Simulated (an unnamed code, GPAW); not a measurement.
## Second-order optical response of ZnCl2 (model structure)

How strongly does ZnCl2 (model structure) double the frequency of light? The cell was made here by substitution or stacking, whether or not such a phase is known. The cell is first relaxed with the unnamed code.

Method: DFT, RPBE, plane-wave PAW (GPAW data sets), scalar-relativistic, independent-particle second-harmonic generation, in GPAW 26.7.0.

### Step 1. The structure

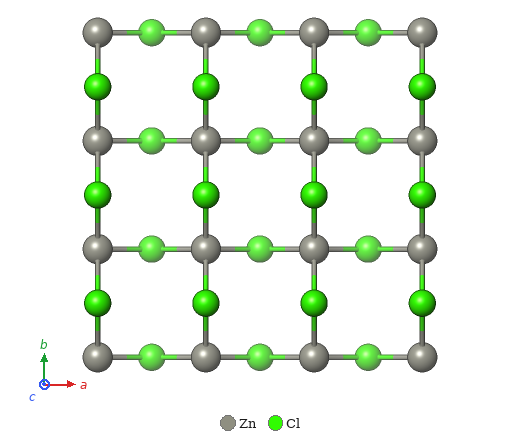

The starting structure, seen from above (zinc grey, chlorine green). 3×3×1 cells are drawn. Some periodic images of atoms are drawn too.

The cell holds 3 atoms: 1 Zn and 2 Cl. Cell: a = 3.845 Å, b = 3.845 Å, c = 29.223 Å, α = 90.0°, β = 90.0°, γ = 90.0°. All Cd replaced by Zn in a single layer of CdCl2. Vacuum lies along c. The height across the vacuum is the one that the program set for its solve, not the one typed.

### Step 2. Relaxation

Spectra hang on bond lengths, so the cell is first brought to its minimum.

This step: DFT, RPBE, plane-wave PAW, default files, scalar-relativistic, relaxation (unnamed code).

Input file input.yaml:

```yaml
crystal:
  lattice:
    - [3.84510414, 0.0, 0.0]
    - [0.0, 3.84510414, 0.0]
    - [0.0, 0.0, 18.87485745]
  atoms:
    - { symbol: Zn, position: [0.0, 0.0, 0.5] }
    - { symbol: Cl, position: [0.5, 0.0, 0.42817726] }
    - { symbol: Cl, position: [0.0, 0.5, 0.57182274] }
  periodic: [true, true, false]
kpoints:
  mp_grid: { grid: [6, 6, 1] }
scf:
  occupations: { method: fermi_dirac, width: 0.05 }
hamiltonian:
  xc: rpbe
output:
  forces: true
  stress: true
relax:
  f_tol: 0.02
  max_steps: 50
  cell: {}
```

On the command line:

```console
> dft run input.yaml --threads 1 --pin off --max-ram 4096MiB --backend cpu --events-out ev --progress --plain --runs-dir out
```

Numbers of over 12 decimals in the logs are rounded to 6 here.

Log:

```text
[...]
--- Relaxed structure (3 steps of the walk, 3 accepted, 1 SCFs on fresh bases) ---
  F+E_penalty+E_count = -5494.53250852 eV   max|allowed force component| = 1.420e-2 eV/Å   (the final SCF, on the basis selected at the relaxed cell)
  cell:  # Å, volume = 427.4403 Å³
    - [3.824534, 0, 0]
    - [0, 3.824534, 0]
    - [0, 0, 29.222576]
  atoms:
    - { symbol: Zn, position: [0, 0, 0.322950] }
    - { symbol: Cl, position: [0.5, 0, 0.276930] }
    - { symbol: Cl, position: [0, 0.5, 0.368970] }
[key lines of the parts left out:]
SCF converged after 6 iterations
Free energy (F): -5494.532509 eV
Fermi energy:    -5.668924 eV
P = ½ c Tr σ = -0.0478 N/m
```

It took 23 s on 1 thread of Arm Neoverse V1, shared host; peak memory 0.47 GiB.

With the open boundary the program solves in a cell lengthened to 29.2 Å along the normal; volumes below are of that cell.

The steps of the relaxation:

```tsv
step	energy less that of the first step (eV)	largest force component (eV/Å)	volume (Å³)
1	0.0000	0.1047	432.05
2	-0.0024	0.0388	430.32
3	-0.0035	0.0142	427.44
4*	-0.0032	0.0142	427.44
```

Relaxation steps marked * repeat the geometry before them on a plane-wave basis chosen anew for their cell, so energy and pressure can jump there.

Forces are held to the 8 operations that the run works with; a distortion that breaks them can't arise in this run.

```tsv
cell as run	before	after	change
a (Å)	3.845	3.825	-0.5 %
b (Å)	3.845	3.825	-0.5 %
```

The atoms that moved most (Å, along periodic axes as changes of fractional coordinates times the final cell, across vacuum about the mean position):

```tsv
atom	dx	dy	dz	length
Cl3	0.000	0.000	-0.011	0.011
Cl2	0.000	0.000	0.011	0.011
```

Final coordinates:

```cif
data_structure
_symmetry_space_group_name_H-M 'P 1'
_symmetry_Int_Tables_number 1
_cell_length_a 3.8245
_cell_length_b 3.8245
_cell_length_c 29.2226
_cell_angle_alpha 90.000
_cell_angle_beta 90.000
_cell_angle_gamma 90.000
_cell_volume 427.44
loop_
_atom_site_label
_atom_site_type_symbol
_atom_site_fract_x
_atom_site_fract_y
_atom_site_fract_z
_atom_site_occupancy
Zn1 Zn 0.00000 0.00000 0.32295 1
Cl2 Cl 0.50000 0.00000 0.27693 1
Cl3 Cl 0.00000 0.50000 0.36897 1
```

The relaxation ends with a largest force component of 0.014 eV/Å.

### Step 3. Ground state

First the ground state: is it a metal or has it a gap?

This step: DFT, RPBE, plane-wave PAW (GPAW data sets), scalar-relativistic, ground state (GPAW 26.7.0).

The cell differs from the one that the last finished run ended in (c 29.223 → 18.875 Å).

Input file gs.py:

```python
from ase import Atoms
from ase.dft.bandgap import bandgap
from gpaw import GPAW, PW, FermiDirac

atoms = Atoms(['Zn', 'Cl', 'Cl'],
              cell=[[3.824533553100, 0.000000000000, 0.000000000000],
                    [0.000000000000, 3.824533553100, 0.000000000000],
                    [0.000000000000, 0.000000000000, 18.874857450000]],
              scaled_positions=[[0.000000000000, 0.000000000000, 0.500000000000],
                                [0.500000000000, 0.000000000000, 0.428750068900],
                                [0.000000000000, 0.500000000000, 0.571249931100]],
              pbc=[True, True, False])
atoms.calc = GPAW(mode=PW(500), xc='RPBE', kpts={'size': (6, 6, 1), 'gamma': True},
                  occupations=FermiDirac(0.05), maxiter=150, txt='gs.txt')
print('energy (eV)', atoms.get_potential_energy())
print('Fermi level (eV)', atoms.calc.get_fermi_level())
print('valence electrons', atoms.calc.get_number_of_electrons())
print('gap (eV)', bandgap(atoms.calc, output=None)[0])
print('direct gap (eV)', bandgap(atoms.calc, direct=True, output=None)[0])
atoms.calc.write('gs.gpw')
```

On the command line:

```console
> OMP_NUM_THREADS=1 python gs.py
```

Log:

```text
__  _  _
 | _ |_)|_||  |
 |__||  | ||/\| - 26.7.0

Versions:
  Python: 3.12.14
  ASE:    3.29.0
  Numpy:  2.5.5
  Scipy:  1.18.1
  Libxc:  7.0.0

Input parameters:
  mode=PW(ecut=500.0),
  kpts=MonkhorstPack(size=(6, 6, 1), gamma=True),
  maxiter=150,
  occupations=Occupations(name='fermi-dirac', width=0.05, fixmagmom=False),
  xc=XC(name='RPBE')

Diagonalizing LCAO Hamiltonian
Converting LCAO to pw mode
   .--------.
[...]
|         15 |         1.738 |     0.000 |
|         16 |         2.502 |     0.000 |

Gap: 4.195 eV
Transition (v -> c):
  (s=0, k=1, n=12, [0.17, 0.00, 0.00]) -> (s=0, k=0, n=13, [0.00, 0.00, 0.00])
Direct/indirect transitions are different
Direct gap: 4.195 eV
Transition at: (s=0, k=0, n=12, [0.00, 0.00, 0.00])
vacuum-level: 2.163  # V

--- standard output ---
energy (eV) -7.565002
Fermi level (eV) -3.263405
valence electrons 26.0
gap (eV) 4.195044
direct gap (eV) 4.195293
[key lines of the parts left out:]
Converged in 14 steps
Free energy:      -7.565002
dipole moment: (-21.419475, -21.419475, 0.000021)  # |e|*Ang
```

Read-outs, printed or worked out from the files:

* energy: -7.565 eV
* Fermi energy: -3.263 eV
* gap on the k-mesh: 4.195 eV
* direct gap on the mesh: 4.195 eV
* electrons: 26

There is a gap, 4.20 eV on this mesh (points off the mesh can give less).

### Step 4. Momentum matrix elements

First the matrix elements, on the mesh without point-group folding.

This step: DFT, RPBE, plane-wave PAW (GPAW data sets), scalar-relativistic, bands at fixed density, momentum matrix elements (GPAW 26.7.0).

Input file nlo.py:

```python
from ase.dft.bandgap import bandgap
from gpaw import GPAW, FermiDirac
from gpaw.nlopt.matrixel import make_nlodata

calc = GPAW('gs.gpw').fixed_density(kpts={'size': (14, 14, 1), 'gamma': True}, nbands=32, convergence={'bands': 26},
                                    occupations=FermiDirac(0.001), symmetry={'point_group': False, 'time_reversal': True}, txt='nlo.txt')
print('gap (eV)', bandgap(calc, output=None)[0])
print('direct gap (eV)', bandgap(calc, direct=True, output=None)[0])
print('top band over the Fermi level (eV)', min(calc.get_eigenvalues(kpt=k)[25] for k in range(len(calc.get_ibz_k_points()))) - calc.get_fermi_level())
calc.write('nlo.gpw', mode='all')
make_nlodata('nlo.gpw', ni=0, nf=26).write('mml.npz')
```

On the command line:

```console
> OMP_NUM_THREADS=1 python nlo.py
```

Log:

```text
Diagonalizing LCAO Hamiltonian
Converting LCAO to pw mode
convergence criteria:
- Maximum integral of absolute [eigenst]ate change: 4e-08 eV^2 / valence electron
maximum number of iterations: 150

SCF iterations
|iter     |      energy | eigst |  dens |
|iter:   1||             | +2.67 |       |
|iter:   2||             | +1.85 |       |
|iter:   3||             | +1.65 |       |
[...]
|iter:  14||             | -5.62 |       |
|iter:  15||             | -6.42 |       |
|iter:  16||             | -7.40c|       |
SCF steps: 16
  __  _  _
 | _ |_)|_||  |
[...]
Versions:
  Python: 3.12.14
  ASE:    3.29.0
  Numpy:  2.5.5
  Scipy:  1.18.1
  Libxc:  7.0.0

Input parameters:
  mode=PW(ecut=500.0),
  convergence={'bands': 26},
  gpts=array([20, 20, 98]),
  kpts=MonkhorstPack(size=(14, 14, 1), gamma=True),
  maxiter=150,
  nbands=32,
  occupations=Occupations(name='fermi-dirac', width=0.001, fixmagmom=False),
  parallel={},
  symmetry=Symmetry(point_group=False),
  xc=XC(name='RPBE')

--- standard output ---
gap (eV) 4.194877
direct gap (eV) 4.195293
top band over the Fermi level (eV) 9.312257
Calculating momentum matrix elements for spin channel 0.
```

### Step 5. Second-harmonic generation

The second-order response, which needs sums over three bands.

This step: DFT, RPBE, plane-wave PAW (GPAW data sets), scalar-relativistic, independent-particle second-harmonic generation (GPAW 26.7.0).

Input file shg.py:

```python
import numpy as np
from gpaw.mpi import world
from gpaw.nlopt.basic import NLOData
from gpaw.nlopt.shg import get_shg

nlodata = NLOData.load('mml.npz', comm=world)
w = np.linspace(0.05, 6, 121)
for pol in ['xxz', 'zxx']:
    x = get_shg(nlodata, freqs=w, eta=0.05, pol=pol, eshift=0.5, gauge='lg', out_name=f'shg_{pol}.npy')
    np.savetxt(f'shg_{pol}.txt', np.c_[w, x[1].real * 1e12, x[1].imag * 1e12], fmt='%.5g', header='eV, Re and Im chi(2) in pm/V')
```

On the command line:

```console
> OMP_NUM_THREADS=1 python shg.py
```

Log:

```text

--- standard output ---
Calculating SHG spectrum (in 1 cores).
Calculation in the lg gauge for element xxz.

Calculating SHG spectrum (in 1 cores).
Calculation in the lg gauge for element zxx.
```

This step gave:

```
largest chi(2) component at low energy : 4.795 nm pm/V
largest chi(2) at a resonance          : 97.76 nm pm/V
```

The |χ(2)(−2ω;ω,ω)| by pump photon energy; values in nm pm/V:

```tsv
pump photon energy (eV)	xxz	zxx
0.5	3.28	4.96
1.0	3.76	5.53
1.5	4.83	6.77
2.0	7.50	9.57
2.5	13.0	24.4
3.0	34.4	34.4
3.5	25.6	24.4
4.0	30.1	32.9
4.5	22.2	26.9
5.0	38.9	60.1
5.5	46.0	37.4
6.0	24.6	46.7
```

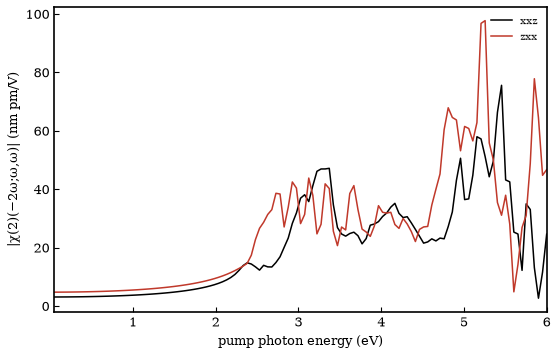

|χ(2)(−2ω;ω,ω)|, plotted against pump photon energy.

### Step 6. Shift current

The shift current is the intrinsic part of the bulk photovoltaic effect.

This step: DFT, RPBE, plane-wave PAW (GPAW data sets), scalar-relativistic, independent-particle shift current (GPAW 26.7.0).

Input file shift.py:

```python
import numpy as np
from ase.units import Ha
from gpaw.mpi import world
from gpaw.nlopt.basic import NLOData
from gpaw.nlopt.shift import get_shift

nlodata = NLOData.load('mml.npz', comm=world)
w = np.linspace(0.0, 8, 121)
for pol in ['xxz', 'zxx']:
    x = get_shift(nlodata, freqs=w, eta=0.1, pol=pol, eshift=0.5 / Ha, Etol=0.01, out_name=f'shift_{pol}.npy')
    np.savetxt(f'shift_{pol}.txt', np.c_[w, x[1].real * 1e6], fmt='%.5g', header='eV, sigma in uA/V^2')
```

On the command line:

```console
> OMP_NUM_THREADS=1 python shift.py
```

Log:

```text

--- standard output ---
Calculating shift current (in 1 cores).
Calculation for element xxz.

Calculating shift current (in 1 cores).
Calculation for element zxx.
```

This step gave:

- largest shift conductivity in size: 3.167 nm uA/V²

Table of shift-current conductivity by photon energy; values in nm uA/V²:

```tsv
photon energy (eV)	xxz	zxx
0.0	0	0
0.5	-1.6e-4	-7.4e-4
1.0	-4.1e-4	-0.00150
1.5	-8.9e-4	-0.00229
2.0	-0.00184	-0.00315
2.5	-0.00375	-0.00412
3.0	-0.00778	-0.00529
3.5	-0.0173	-0.00695
4.0	-0.0448	-0.0105
4.5	-0.185	-0.0374
5.0	-2.15	-0.0505
5.5	-2.92	-0.455
6.0	-1.14	0.373
6.5	2.58	2.13
7.0	1.31	0.428
7.5	0.885	0.0907
8.0	0.655	0.928
```

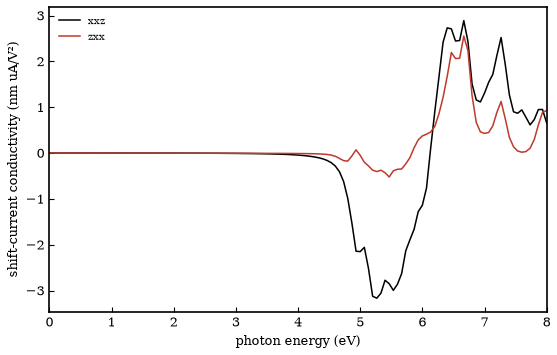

Shift-current conductivity, plotted against photon energy.

### Step 7. Outcome

| Property | Result |
| --- | --- |
| largest chi(2) component at low energy (second-harmonic generation, zxx, scissors 0.5 eV) | 4.79 nm pm/V |
| largest shift conductivity in size (shift current, scissors 0.5 eV) | 3.17 nm uA/V² |

What this shows: The largest component at low energy is 4.79 nm pm/V with a scissors shift of 0.5 eV; the highest resonance of the components run reaches 98 nm pm/V on the program's fine grid, a height that hangs on mesh and broadening. Heights and fine structure depend on the k-mesh and the broadening typed. These are independent-particle sums without local fields or excitons; the scissors shift is typed, and χ(2) falls as the gap grows. The scripts print values over the cell's volume; the tables give them times the cell height, 1.89 nm. Far below the gap xxz and zxx should agree (Kleinman symmetry); they don't here, so these values are doubtful.

[Machine, clock and banner lines and Python warnings are left out of the logs.]

[Logs are printed without paths, hosts, clocks, repeated set-up lines and the standing remarks that a program may print on its own settings, such as how far it seeks lower states.]

[Hosts, paths, dates, database ids (printed as entryN), source tags and the programs' standing remarks are cut or masked in the printed files.]
